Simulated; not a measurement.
Single-point calculation of TlCrS$_{2}$ (part 1 of 2)

System: TlCrS$_{2}$ (slab, 8 atoms in the cell).
Method: DFT PBE, scalar-relativistic, plane waves, PAW, spin-polarised.

The structure derives from an entry of the Crystallography Open Database. It belongs to a series of runs on one base structure; here: clean surface. Figures and captions count atoms from 1; the log counts them from 0 in places.

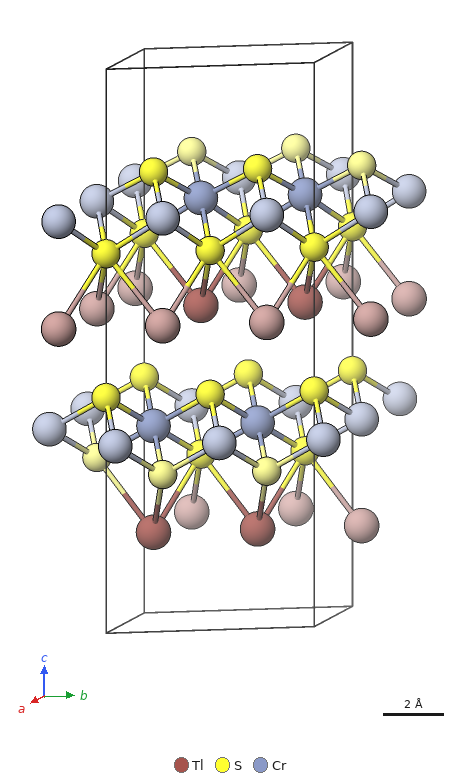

**Figure 1.** The structure (ball-and-stick view of the 1 × 2 repeat of the cell, with the vacuum cut short, seen slightly off an axis; neighbours outside the cell are drawn fainter).

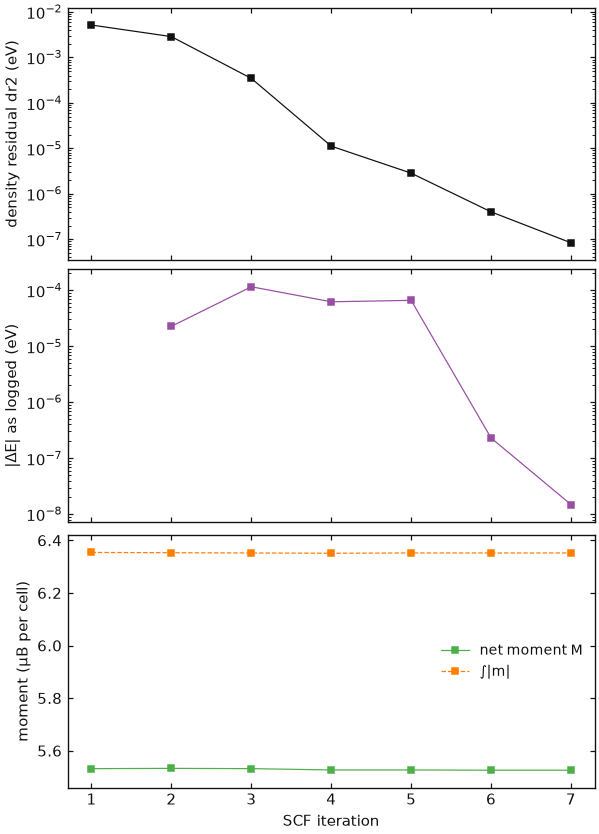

**Figure 2.** Convergence of the self-consistent field: density residual dr2, size of the energy change and magnetic moment against the SCF iteration. The residual falls at every step. The net moment stays at 5.5 μB per cell.

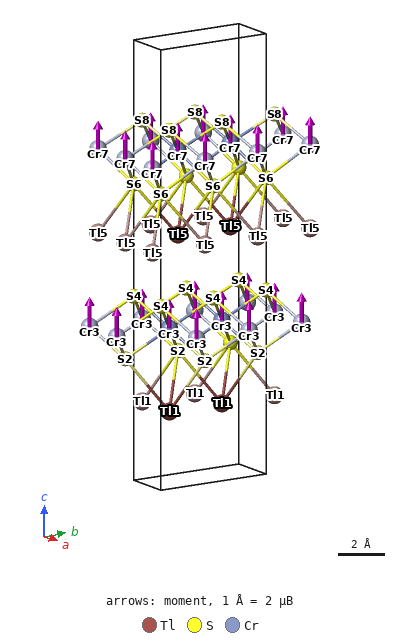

**Figure 3.** Magnetic moments of the sites as pink arrows (ball-and-stick view of the 1 × 2 repeat of the cell, with the vacuum cut short, seen slightly off an axis; neighbours outside the cell are drawn fainter; atoms are numbered from 1 in the order of the input); small moments hardly show. The run is collinear, so the axis drawn is arbitrary. Site moments: Cr3 (2.61 μB); Cr7 (2.49 μB); S8 (−0.12 μB); S4, S6 (−0.06 μB). They are counted near the atoms and needn't add up to the moment of the cell.

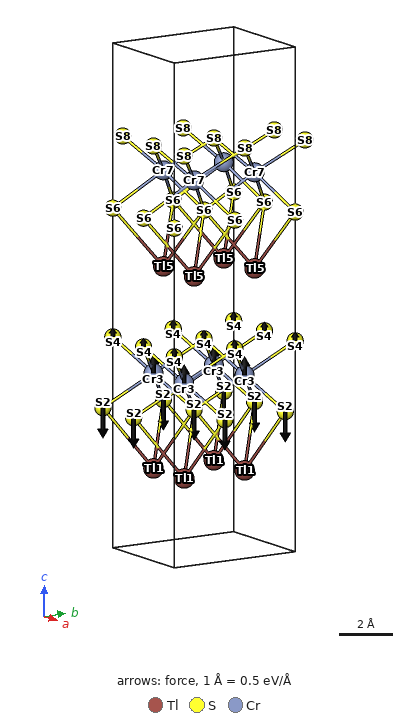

**Figure 4.** Forces on the atoms as black arrows (ball-and-stick view of the 2 × 2 repeat of the cell, with the vacuum cut short, seen slightly off an axis; bonded neighbours outside the cell are drawn too; atoms are numbered from 1 in the order of the input); the smallest are left out. The largest act on S2 (0.60 eV/Å); Cr3 (0.37 eV/Å). The geometry is not a stationary point of this energy.

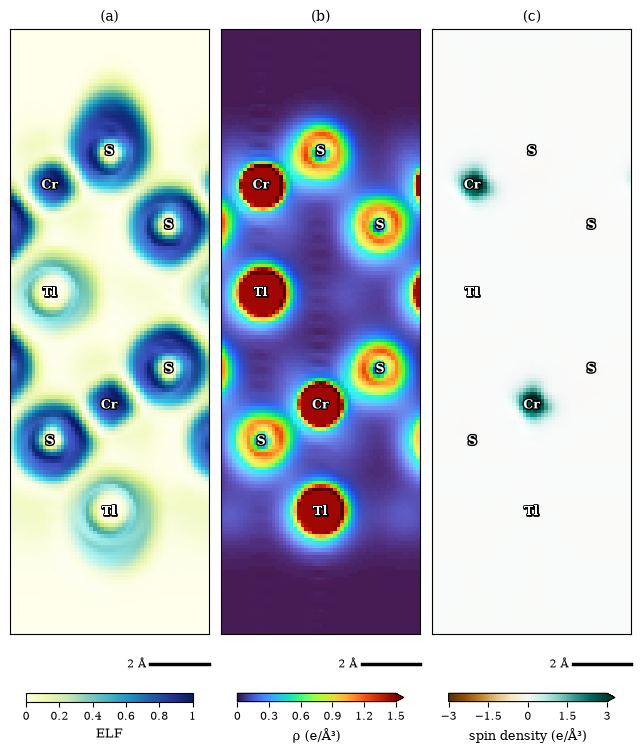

**Figure 5.** (a) ELF; (b) valence pseudo-density; (c) spin density on the (110) plane of the calculation cell, a cut from vacuum to vacuum. Atoms in the plane: Tl, S and Cr. Cr–S (2.35 Å): ρ at the midpoint is about 0.54 e/Å³; the ELF is about 0.55 at the midpoint (a polar contact without a shared pair, in a metal). Cr–S (2.39 Å): ρ at the midpoint is about 0.49 e/Å³; the ELF is about 0.55 at the midpoint (no shared pair; the contact is polar). Tl–S (3.16 Å): ρ is about 0.15 e/Å³ halfway; the ELF is about 0.15 at the midpoint (a polar contact without a shared pair, in a metal). The density dies away to nearly zero in the vacuum. The strong features right at Cr lie inside the PAW spheres (semicore, d or f shells) and say nothing about bonding. The cell of the calculation (8 atoms) carries 5.5 μB net. In a PAW calculation such maps are meaningful between the atoms, not at the nuclei.

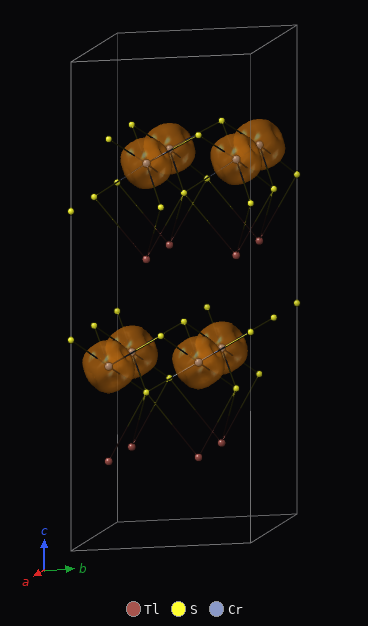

**Figure 6.** Isosurfaces of the magnetisation density (up minus down) at +0.15 (orange) and −0.15 e/Å³ (purple), seen slightly off an axis. Sticks mark near contacts. The cell of the calculation (8 atoms) carries 5.5 μB net. Only one sign reaches the isovalue.

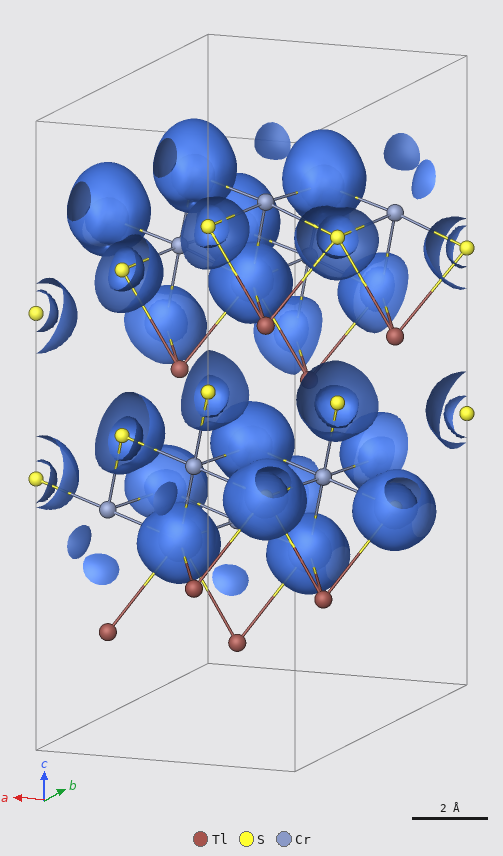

**Figure 7.** Isosurface of the ELF at 0.75 (blue), seen at an oblique angle. Only the valence region is drawn (cores and ρ < 0.01 e/Å³ removed). Sticks mark near contacts. Counts are for one cell; the picture repeats the cell along the surface.  Values along the shortest contacts: Cr–S (2.35 Å): the ELF is about 0.55 at the midpoint; no shared pair; the contact is polar. Tl–S (3.09 Å): the ELF is about 0.15 at the midpoint (a polar contact without a shared pair, in a metal).

The input that produced these results follows, with the program's output.

Input:
```yaml
crystal:
  lattice:
    - [3.53800092, 0.0, 0.0]
    - [-1.76900046, 3.06399867, 0.0]
    - [0.0, 0.0, 29.2028696208]
  atoms:
    - { symbol: Tl, position: [0.6666666664, 0.3333333336, 0.2910672859] }
    - { symbol: S, position: [0.3333333336, 0.6666666672, 0.3736595697] }
    - { symbol: Cr, position: [0.6666666664, 0.3333333336, 0.4161942282], spin: 2.87 }
    - { symbol: S, position: [0.0, 0.0, 0.4587288764] }
    - { symbol: Tl, position: [0.3333333336, 0.6666666672, 0.5486844597] }
    - { symbol: S, position: [0.0, 0.0, 0.627936712] }
    - { symbol: Cr, position: [0.3333333336, 0.6666666672, 0.6750338513], spin: 2.73 }
    - { symbol: S, position: [0.6666666664, 0.3333333336, 0.714871852], spin: -0.13 }
basis:
  ecutwfc: 420.0
  fft_grid_basis: typed
kpoints:
  mp_grid: { grid: [18, 18, 1] }
hamiltonian:
  xc: pbe
scf:
  occupations: { method: gaussian, width: 0.05 }
output:
  forces: true
  eigenvalues: true
  populations: true
  band_densities:
    - { e_range: [-2.0, -1.0] }
    - { e_range: [-1.0, -0.5] }
    - { e_range: [-0.5, -0.25] }
    - { e_range: [-0.25, 0.0] }
    - { e_range: [0.0, 0.25] }
    - { e_range: [0.25, 0.5] }
    - { e_range: [0.5, 1.0] }
    - { e_range: [1.0, 1.5] }
  band_residual_tolerance: 1.0e-05
  write_potential: true
  elf: true
  write_density: true
  volumetric_format: npy
efield:
  axis: 3
  dipole_correction: true
  ramp_width: 0.04
magnetization:
  spin_polarized: true
checkpoint:
  read: start.run
  write: ck
  compress: false
  write_wavefunctions: false
  write_every: 100000
```

Launched with:
```bash
dft run input.yaml --threads 2 --pin off --max-ram 4423MiB --backend cpu --events-out ev --progress --plain --runs-dir out
```

Log:
```
Warning: checkpoint.read: spin seed differs: saved 9d5227d8f850…, current 08b1a79a7cd8…; the loaded state replaces the seed-built initial guess (but the starting_ns of a DFT+U solve that opens without the state's occupation matrices), so the run may converge into the producing seed's basin, or, where the symmetry group that follows from this deck's starting moments and starting_ns does not hold the saved magnetisation, lose that magnetisation at its first build. Where atoms have moved since the state was saved, this difference can also decide whether moments are moved with them. A self-consistent run of this deck without the state starts from its starting moments and, under a DFT+U term, its starting_ns
Engine: dft, x86_64-unknown-linux-gnu
Pseudopotentials: kind: paw
Pseudopotential: Tl, paw, valence charge 13, recommended cutoff 420 eV (normal), Tl.paw
Pseudopotential: S, paw, valence charge 6, recommended cutoff 420 eV (normal), S.paw
Pseudopotential: Cr, paw, valence charge 14, recommended cutoff 420 eV (normal), Cr.paw
Functional definition: PBE
  parameter kappa = 0.804
  parameter beta = 0.06672455060314922
  exchange = pbe_x(kappa = kappa, mu = beta*pi^2/3)
  correlation = pbe_c(beta = beta)
Crystal: 8 atoms, lattice volume = 316.572 Å³
Basis set: ecut = 420 eV, 6091 PW (Γ), exchange–correlation on 48×48×400 points (8 copies of the dense FFT grid, shifted against one another)
Bands: 51, of which v1, the nominal top of the filled ones, is band 39 counted from 1 (38 counted from 0)
Symmetry: 6 space group operations
k-points: 37 of 324 (time reversal used)
Non-local potential: Tl, projectors of the file, l = 0: 2, l = 1: 2, l = 2: 2, l = 3: 1
Non-local potential: S, projectors of the file, l = 0: 2, l = 1: 2, l = 2: 2
Non-local potential: Cr, projectors of the file, l = 0: 3, l = 1: 2, l = 2: 3, l = 3: 1
PAW form: soft (Blöchl's): semilocal exchange-correlation on the pseudo side does not see the compensation charge
PAW one-centre angular grid: Tl, 590 points (default); XC on 64 Gauss nodes
PAW one-centre angular grid: S, 110 points (default); XC on 64 Gauss nodes
PAW one-centre angular grid: Cr, 590 points (default); XC on 64 Gauss nodes
Initial density: read from a saved state, or passed on in memory by an earlier SCF of this step, an earlier step, the calling program or the single point that the run made first
Starting moments: Σ|m| = 5.73 μB on 3 of 8 sites; this step starts from the density that it was given
Initial wavefunctions: pseudopotential atomic-orbital guess
Functional: x = pbe(κ = 0.804, μ = 0.2195149727645171), c = pbe(β = 0.06672455060314922)
iter 1 solved again at ethr=5.39e-6 eV; its pass at ethr=3.10e-3 eV (dr2=4.20e-3 eV) is discarded
```

Time and hardware: the run behind this (8 atoms in its input) took 47 s of wall time on 2 threads of Intel Xeon 6975P-C (Granite Rapids), with a peak memory of 1.2 GiB. The host was shared, and the program was a development build.
